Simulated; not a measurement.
## BaBi3 (Pm-3m): electron–phonon coupling and resistivity

How good a conductor is BaBi3 (Pm-3m) when only phonons scatter, and how much computing does the answer need?

Main program and level: unnamed code; DFT PBEsol, scalar-relativistic, plane waves, PAW.

### 1. The starting structure

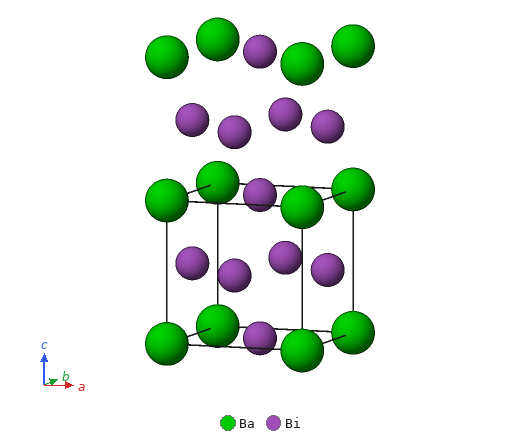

The starting structure, seen slightly off an axis (barium green, bismuth purple). 1×1×2 cells are drawn. Some periodic images of atoms are drawn too.

### 2. Relaxing cell and atoms

The structure is brought to rest under this functional.

File input.yaml:

```yaml
crystal:
  lattice:
    - [5.15243152, 0.0, 0.0]
    - [0.0, 5.15243152, 0.0]
    - [0.0, 0.0, 5.15243152]
  atoms:
    - { symbol: Ba, position: [0.0, 0.0, 0.0] }
    - { symbol: Bi, position: [0.0, 0.5, 0.5] }
    - { symbol: Bi, position: [0.5, 0.0, 0.5] }
    - { symbol: Bi, position: [0.5, 0.5, 0.0] }
kpoints:
  mp_grid: { grid: [6, 6, 6] }
hamiltonian:
  xc: pbesol
scf:
  occupations: { method: gaussian, width: 0.1 }
output:
  forces: true
  stress: true
  eigenvalues: true
  write_density: true
  write_potential: true
  elf: true
  volumetric_format: npy
relax:
  adjacent_minimum: "off"
  f_tol: 0.005
  max_steps: 80
  cell: { stress_tol: 0.05 }
```

Started as:

```
$ dft run input.yaml --threads 8 --pin off --max-ram 16384MiB --backend cpu --events-out ev --progress --plain --runs-dir out
```

Numbers of over 12 decimals in the logs are rounded to 6 here.

The log of the run:

```text
Engine: dft, aarch64-unknown-linux-gnu
Pseudopotentials: kind: paw
Pseudopotential: Ba, paw, valence charge 10, recommended cutoff 420 eV (normal), Ba.paw
Pseudopotential: Bi, paw, valence charge 15, recommended cutoff 420 eV (normal), Bi.paw
Functional definition: PBEsol
  exchange = pbesol_x
  correlation = pbesol_c
Crystal: 4 atoms, lattice volume = 136.784 Å³
Basis set: ecut = 420 eV, 2721 PW (Γ), exchange–correlation on 72×72×72 points (8 copies of the dense FFT grid, shifted against one another)
Bands: 33, of which v1, the nominal top of the filled ones, is band 28 counted from 1 (27 counted from 0)
Symmetry: 48 space group operations
Space group: Pm-3m (ITA 221), of the structure as read, at distance tolerance 5.2e-5 Å
k-points: 20 of 216
Non-local potential: Ba, projectors of the file, l = 0: 3, l = 1: 2, l = 2: 2, l = 3: 2
Non-local potential: Bi, projectors of the file, l = 0: 2, l = 1: 2, l = 2: 2, l = 3: 2
PAW form: soft (Blöchl's): semilocal exchange-correlation on the pseudo side does not see the compensation charge
PAW frozen core: Ba, regenerated for the run's functional, and the local potential with it (the file was generated under x = pbe(κ = 0.804, μ = 0.219515), c = pbe(β = 0.066725))
PAW frozen core: Bi, regenerated for the run's functional, and the local potential with it (the file was generated under x = pbe(κ = 0.804, μ = 0.219515), c = pbe(β = 0.066725))
PAW one-centre angular grid: Ba, 194 points (default); XC on 64 Gauss nodes
PAW one-centre angular grid: Bi, 590 points (default); XC on 64 Gauss nodes
Initial density: superposition of atomic densities (neutral atoms: chi_scale 0, normalization atom), corrected by the library's trained network
Initial wavefunctions: pseudopotential atomic-orbital guess
Functional: x = pbesol(κ = 0.804, μ = 0.123457), c = pbesol(β = 0.046)
SCF iter   1: F=—  HF=-42590.752039 eV  |F-HF|=—  |Δ(HF+E_count)|=         —  Δρ=2.15e-3  dr2=1.21e-2  ethr=1.77e-3  ⟨swp⟩=8.3  Hψ=3272  notcnv=0
preconditioner: auto → Resta (q_TF=auto, 2.344 Å⁻¹)  ε∞=2.6  [insulator: Δε(μ)=0.140 eV  Ē_g=17.998 eV  σ=0.100 eV  W_gap=0.66  n_scr=26 (ndim 8)  ℏωp=23.1 eV  f_vac=0.000  D(μ)=1.78/eV (n_scr^D=6)  ε∞_Penn≈2.6]
SCF iter   2: F=—  HF=-42590.747523 eV  |F-HF|=—  |Δ(HF+E_count)|=   4.52e-3  Δρ=1.06e-3  dr2=2.27e-3  ethr=2.21e-5  ⟨swp⟩=2.6  Hψ=1219  notcnv=0
SCF iter   3: F=—  HF=-42590.747138 eV  |F-HF|=—  |Δ(HF+E_count)|=   3.86e-4  Δρ=2.56e-4  dr2=8.15e-5  ethr=4.13e-6  ⟨swp⟩=2.0  Hψ=1174  notcnv=0
SCF iter   4: F=—  HF=-42590.747071 eV  |F-HF|=—  |Δ(HF+E_count)|=   6.64e-5  Δρ=9.79e-5  dr2=1.06e-5  ethr=1.48e-7  ⟨swp⟩=2.0  Hψ=1169  notcnv=0
SCF iter   5: F=—  HF=-42590.747074 eV  |F-HF|=—  |Δ(HF+E_count)|=   3.18e-6  Δρ=1.98e-5  dr2=7.42e-7  ethr=1.93e-8  ⟨swp⟩=2.0  Hψ=1174  notcnv=0
SCF iter   6: F=-42590.747074 eV  HF=-42590.747074 eV  |F-HF|=1.89e-8  |Δ(HF+E_count)|=   2.31e-7  Δρ=3.87e-6  dr2=2.15e-8  ethr=1.82e-10  ⟨swp⟩=13.3  Hψ=5936  notcnv=0
SCF 1 converged in 6 iterations: F = -42590.747074 eV  dr2 = 2.15e-8
  Residual-converged pass: ⟨swp⟩=1.0  Hψ=740  notcnv=0  max |occ|·‖R‖ = 7.1e-9 eV (tolerance 1.0e-8 eV)  dr2=2.15e-8  dr2_onsite=4.50e-9  max |Δocc| = 3.0e-10
  greatest PAW one-centre occupation: 0.988 electrons in one spin orbital (limit 2), on the Bi atom at site 2 (counted from 0), in its partial waves of l = 2
relax step   1: F+E_penalty+E_count = -42590.74707425 eV  Δ(F+E_penalty+E_count) = +0.000e0 eV  max|allowed force component| = 1.090e-28 eV/Å  Δτ_max = 0.0000 Å  P = -2.306 GPa  Ω = 136.784 Å³  (6 SCF iters, dr2 threshold 1.00e-7 eV, accepted)
Crystal: 4 atoms, lattice volume = 128.225 Å³
Basis set: ecut = 420 eV, 2517 PW (Γ), exchange–correlation on 72×72×72 points (8 copies of the dense FFT grid, shifted against one another)
Initial density: handed on by an earlier stage of this run
Initial wavefunctions: those handed on with the density
iter 1 solved again at ethr=5.14e-5 eV; its pass at ethr=3.10e-3 eV (dr2=2.83e-2 eV) is discarded
SCF iter   1: F=—  HF=-42590.816734 eV  |F-HF|=—  |Δ(HF+E_count)|=         —  Δρ=2.30e-3  dr2=3.16e-2  ethr=5.14e-5  ⟨swp⟩=2.0  Hψ=3734  notcnv=0
preconditioner: auto → Resta (q_TF=auto, 2.369 Å⁻¹)  ε∞=2.7  [insulator: Δε(μ)=0.219 eV  Ē_g=18.101 eV  σ=0.100 eV  W_gap=0.57  n_scr=26 (ndim 8)  ℏωp=23.9 eV  f_vac=0.000  D(μ)=2.04/eV (n_scr^D=6)  ε∞_Penn≈2.7]
SCF iter   2: F=—  HF=-42590.807338 eV  |F-HF|=—  |Δ(HF+E_count)|=   9.40e-3  Δρ=9.77e-4  dr2=4.64e-3  ethr=5.14e-5  ⟨swp⟩=2.0  Hψ=801  notcnv=0
SCF iter   3: F=—  HF=-42590.805804 eV  |F-HF|=—  |Δ(HF+E_count)|=   1.53e-3  Δρ=2.41e-4  dr2=6.91e-5  ethr=8.44e-6  ⟨swp⟩=2.0  Hψ=819  notcnv=0
SCF iter   4: F=—  HF=-42590.805770 eV  |F-HF|=—  |Δ(HF+E_count)|=   3.41e-5  Δρ=3.89e-5  dr2=1.94e-6  ethr=1.26e-7  ⟨swp⟩=2.0  Hψ=1212  notcnv=0
SCF iter   5: F=-42590.805770 eV  HF=-42590.805770 eV  |F-HF|=3.33e-9  |Δ(HF+E_count)|=   2.87e-7  Δρ=6.95e-6  dr2=6.61e-8  ethr=7.27e-10  ⟨swp⟩=12.7  Hψ=6399  notcnv=0
SCF 2 converged in 5 iterations: F = -42590.805770 eV  dr2 = 6.61e-8
  Residual-converged pass: ⟨swp⟩=1.1  Hψ=741  notcnv=0  max |occ|·‖R‖ = 6.9e-9 eV (tolerance 1.0e-8 eV)  dr2=6.61e-8  dr2_onsite=1.16e-8  max |Δocc| = 4.1e-10
  greatest PAW one-centre occupation: 0.988 electrons in one spin orbital (limit 2), on the Bi atom at site 1 (counted from 0), in its partial waves of l = 2
relax step   2: F+E_penalty+E_count = -42590.80577009 eV  Δ(F+E_penalty+E_count) = -5.870e-2 eV  max|allowed force component| = 1.487e-28 eV/Å  Δτ_max = 0.0000 Å  P = +0.305 GPa  Ω = 128.225 Å³  energy of the carried Pulay correction = +1.040e-3 eV  (5 SCF iters, dr2 threshold 4.00e-7 eV, accepted)
Crystal: 4 atoms, lattice volume = 129.170 Å³
iter 1 solved again at ethr=5.58e-7 eV; its pass at ethr=3.10e-3 eV (dr2=3.07e-4 eV) is discarded
SCF iter   1: F=—  HF=-42590.806628 eV  |F-HF|=—  |Δ(HF+E_count)|=         —  Δρ=2.69e-4  dr2=4.27e-4  ethr=5.58e-7  ⟨swp⟩=3.0  Hψ=3529  notcnv=0
preconditioner: auto → Kerker (q_TF=auto, 2.366 Å⁻¹)  [metal: Δε(μ)=0.066 eV  Ē_g=18.158 eV  σ=0.100 eV  W_gap=0.35  n_scr=26 (ndim 8)  ℏωp=23.8 eV  f_vac=0.000  D(μ)=1.86/eV (n_scr^D=6)]
SCF iter   2: F=—  HF=-42590.806560 eV  |F-HF|=—  |Δ(HF+E_count)|=   6.81e-5  Δρ=1.85e-4  dr2=2.18e-4  ethr=5.58e-7  ⟨swp⟩=1.2  Hψ=666  notcnv=0
SCF iter   3: F=—  HF=-42590.806454 eV  |F-HF|=—  |Δ(HF+E_count)|=   1.06e-4  Δρ=4.28e-5  dr2=9.68e-6  ethr=3.96e-7  ⟨swp⟩=2.0  Hψ=813  notcnv=0
SCF iter   4: F=—  HF=-42590.806451 eV  |F-HF|=—  |Δ(HF+E_count)|=   2.73e-6  Δρ=1.67e-5  dr2=4.46e-7  ethr=1.76e-8  ⟨swp⟩=2.0  Hψ=818  notcnv=0
SCF iter   5: F=-42590.806451 eV  HF=-42590.806451 eV  |F-HF|=3.64e-11  |Δ(HF+E_count)|=   1.88e-8  Δρ=2.55e-6  dr2=1.10e-8  ethr=4.23e-10  ⟨swp⟩=11.5  Hψ=5765  notcnv=0
SCF 3 converged in 5 iterations: F = -42590.806451 eV  dr2 = 1.10e-8
  greatest PAW one-centre occupation: 0.988 electrons in one spin orbital (limit 2), on the Bi atom at site 3 (counted from 0), in its partial waves of l = 2
relax step   3: F+E_penalty+E_count = -42590.80645125 eV  Δ(F+E_penalty+E_count) = -6.812e-4 eV  max|allowed force component| = 3.602e-29 eV/Å  Δτ_max = 0.0000 Å  P = -0.032 GPa  Ω = 129.170 Å³  energy of the carried Pulay correction = +9.223e-4 eV  (5 SCF iters, dr2 threshold 2.33e-7 eV, accepted)
Initial wavefunctions: pseudopotential atomic-orbital guess (no wavefunctions were taken with the density)
iter 1 solved again at ethr=2.30e-7 eV; its pass at ethr=3.10e-3 eV (dr2=1.27e-4 eV) is discarded
SCF iter   1: F=—  HF=-42590.805437 eV  |F-HF|=—  |Δ(HF+E_count)|=         —  Δρ=6.22e-5  dr2=1.04e-6  ethr=2.30e-7  ⟨swp⟩=3.1  Hψ=5270  notcnv=0
preconditioner: auto → Kerker (q_TF=auto, 2.366 Å⁻¹)  [metal: Δε(μ)=0.064 eV  Ē_g=18.151 eV  σ=0.100 eV  W_gap=0.33  n_scr=26 (ndim 8)  ℏωp=23.8 eV  f_vac=0.000  D(μ)=1.88/eV (n_scr^D=6)]
SCF iter   2: F=—  HF=-42590.805457 eV  |F-HF|=—  |Δ(HF+E_count)|=   2.00e-5  Δρ=3.15e-5  dr2=2.42e-7  ethr=1.89e-9  ⟨swp⟩=2.0  Hψ=1174  notcnv=0
SCF iter   3: F=—  HF=-42590.805457 eV  |F-HF|=—  |Δ(HF+E_count)|=   4.73e-8  Δρ=4.45e-6  dr2=6.98e-9  ethr=4.39e-10  ⟨swp⟩=3.0  Hψ=1244  notcnv=0
SCF iter   4: F=—  HF=-42590.805457 eV  |F-HF|=—  |Δ(HF+E_count)|=  9.02e-10  Δρ=4.51e-7  dr2=4.43e-10  ethr=1.27e-11  ⟨swp⟩=2.0  Hψ=864  notcnv=0
SCF iter   5: F=—  HF=-42590.805457 eV  |F-HF|=—  |Δ(HF+E_count)|=  2.91e-10  Δρ=1.63e-7  dr2=4.41e-11  ethr=1.00e-12  ⟨swp⟩=8.2  Hψ=4066  notcnv=0
SCF iter   6: F=-42590.805457 eV  HF=-42590.805457 eV  |F-HF|=2.18e-11  |Δ(HF+E_count)|=  1.75e-10  Δρ=2.29e-8  dr2=1.26e-12  ethr=1.00e-12  ⟨swp⟩=6.0  Hψ=3008  notcnv=0
SCF 4 converged in 6 iterations: F = -42590.805457 eV  dr2 = 1.26e-12
relax step   4: F+E_penalty+E_count = -42590.80545683 eV  Δ(F+E_penalty+E_count) = +9.944e-4 eV  max|allowed force component| = 3.471e-29 eV/Å  Δτ_max = 0.0000 Å  P = -0.030 GPa  Ω = 129.170 Å³  stress off target by 2.95e-2 GPa  SCF on the basis re-selected at this cell (its energy is not comparable with the rows above)  (6 SCF iters)
basis re-selected at this cell: Δ(F+E_penalty+E_count) = +9.944e-4 eV, ΔP = +0.002 GPa vs the last step (what re-selecting the basis moved, of the pressure what is left beyond the Pulay correction that the steps carried, after the strain that the cell walked since its last selection, with what the two solves' SCF thresholds leave and, on support functions, any second-order correction that the steps lacked; it is no m [...]
SCF converged after 6 iterations
Free energy (F): -42590.805457 eV
Harris-Foulkes:  -42590.805457 eV  (|F-HF|=2.18e-11)
Internal energy: -42590.796048 eV  (E = F + TS)
E sigma→0 (E₀):  -42590.800752 eV
Entropy (-TS):   -0.009409 eV (-2.352 meV/atom)
Fermi energy:    11.217514 eV
--- Per-component energies (eV) ---
  E_band       = -278.899632
  E_kinetic    = 1079.737950
  E_local      = -4620.373671  (includes V_loc(G=0)·N_el)
  E_nonlocal   = 1742.345015
  E_hartree    = 1494.291519
  E_xc         = -619.042356
  E_vxc        = -570.062471  (∫ρ·V_xc dr)
  E_paw        = -36669.479261  (= ΣΔE_a)
  E_vpaw       = -899.128132  (= ΣTr[D̂ρ^β])
  E_aug_tail   = -0.001375  (compensation charges beyond the density's cutoff)
  E_ewald      = -4998.694559
  E_core_change = 0.420690  (= ΣΔE_core)
  E_smearing   = -0.009409  (= −TS)
  E_closure    = 0.000000  (closes the sum)
  Σ components = -42590.805457   (vs F -42590.805457, Δ=0.00e0)
--- Forces (eV/Å), atoms counted from 1 ---
  atom   1  Ba    -0.00000000    -0.00000000    -0.00000000
  atom   2  Bi     0.00000000    -0.00000000     0.00000000
  atom   3  Bi    -0.00000000    -0.00000000     0.00000000
  atom   4  Bi     0.00000000     0.00000000    -0.00000000
  max |Σ_I F_I| component: 2.95e-29 eV/Å
--- Stress (GPa, compression-positive) ---
       -0.029520      -0.000000       0.000000
       -0.000000      -0.029520       0.000000
        0.000000       0.000000      -0.029520
  P = ⅓ Tr σ = -0.0295 GPa (-0.295 kbar)
--- Band table (eV; the first three rows and the last of 20) ---
  k-point 0: bands = [... 24 lower, 8.1830, 11.4928, 11.4928, 11.4928, 13.0285, 13.0285, 13.5983, 13.7681, ... 1 higher]
  k-point 1: bands = [... 24 lower, 8.3927, 10.5918, 11.0757, 11.0757, 12.9615, 13.7087, 13.8201, 13.9529, ... 1 higher]
  k-point 2: bands = [... 24 lower, 9.0274, 9.6876, 10.6303, 10.6303, 11.7240, 13.2453, 13.2453, 13.9366, ... 1 higher]
  k-point 19: bands = [... 24 lower, 8.2769, 8.2769, 14.0598, 14.3055, 14.3055, 14.3055, 14.6506, 14.6506, ... 1 higher]
--- Relaxed structure (3 steps of the walk, 3 accepted, 1 SCFs on fresh bases) ---
  F+E_penalty+E_count = -42590.80545683 eV   max|allowed force component| = 3.471e-29 eV/Å   (the final SCF, on the basis selected at the relaxed cell)
  cell:  # Å, volume = 129.1697 Å³
    - [5.054989, 0, 0]
    - [0, 5.054989, 0.0]
    - [0, 0.0, 5.054989]
  atoms:
    - { symbol: Ba, position: [0, 0, 0] }
    - { symbol: Bi, position: [0, 0.5, 0.5] }
    - { symbol: Bi, position: [0.5, 0, 0.5] }
    - { symbol: Bi, position: [0.5, 0.5, 0] }
```

Elapsed: 3.9 s, on 8 threads of Arm Neoverse V2, shared host; peak memory 0.6 GiB.

Relaxation path:

```csv
step,energy less that of the first step (eV),largest force component (eV/Å),pressure (GPa),volume (Å³)
1,0.0000,0.0000,-2.31,136.78
2,-0.0587,0.0000,0.31,128.23
3,-0.0594,0.0000,-0.03,129.17
4*,-0.0584,0.0000,-0.03,129.17
```

Relaxation steps marked * repeat the geometry before them on a plane-wave basis chosen anew for their cell, so energy and pressure can jump there.

The run keeps the 48 symmetry operations that it works with, so distortions that break them were not tested.

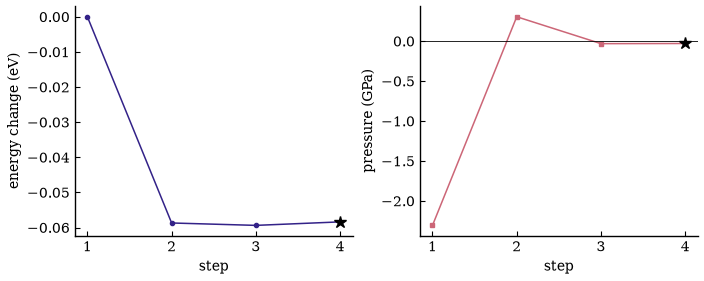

Energy and pressure along the relaxation. Stars mark steps on a basis chosen anew.

```csv
"conventional cell, symmetrised",before,after,change
a (Å),5.152,5.055,-1.9 %
b (Å),5.152,5.055,-1.9 %
c (Å),5.152,5.055,-1.9 %
volume (Å³/atom),34.20,32.29,-5.6 %
```

This step gave:

| Quantity | Value |
| --- | --- |
| pressure | -0.02952 GPa |
| volume per atom | 32.29 Å³ |
| metallic on mesh | yes |
| gap on the k-mesh | 0 eV |

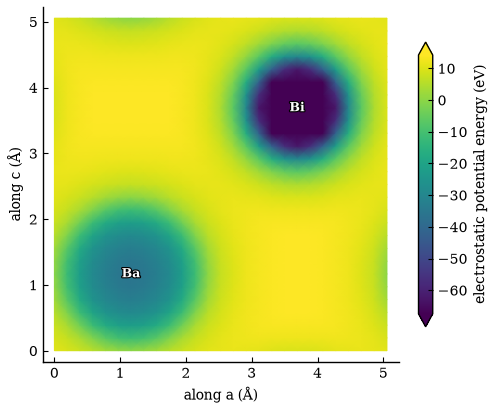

Electrostatic potential energy in the ac plane at fractional y = 0.000, with atoms of Ba and Bi within 0.2 Å of it. With pseudopotentials it is smooth inside the atoms' cores, unlike the true potential. The map starts off the cell's origin, so that atoms lie inside it.

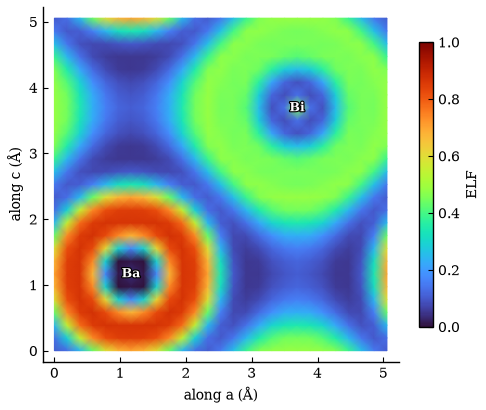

ELF in the ac plane at fractional y = 0.000, with atoms of Ba and Bi within 0.2 Å of it. It is the smooth field of the valence electrons, not physical close to the nuclei. The map starts off the cell's origin, so that atoms lie inside it.

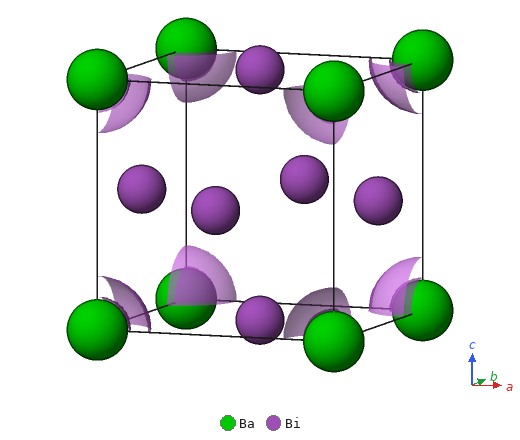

Surface of ELF = 0.79.

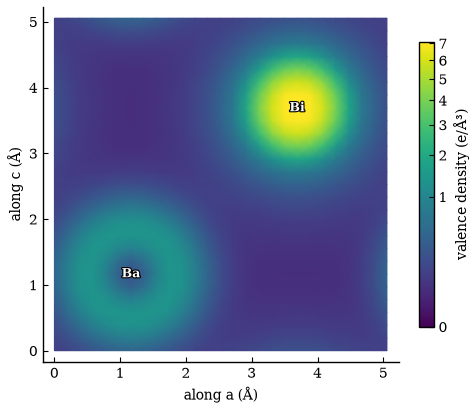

Valence density in the ac plane at fractional y = 0.000, with atoms of Ba and Bi within 0.2 Å of it. It is the smooth field of the valence electrons, not physical close to the nuclei. The map starts off the cell's origin, so that atoms lie inside it. The colour scale is stretched toward low values.

The largest force is now zero by symmetry and the largest stress component 0.030 GPa, small enough for phonons.

[end of part 1 of 3]

[Logs are printed without paths, hosts, clocks, repeated set-up lines and the standing remarks that a program may print on its own settings, such as how far it seeks lower states.]

[Hosts, paths, dates, database ids (printed as entryN), source tags and the programs' standing remarks are cut or masked in the printed files.]
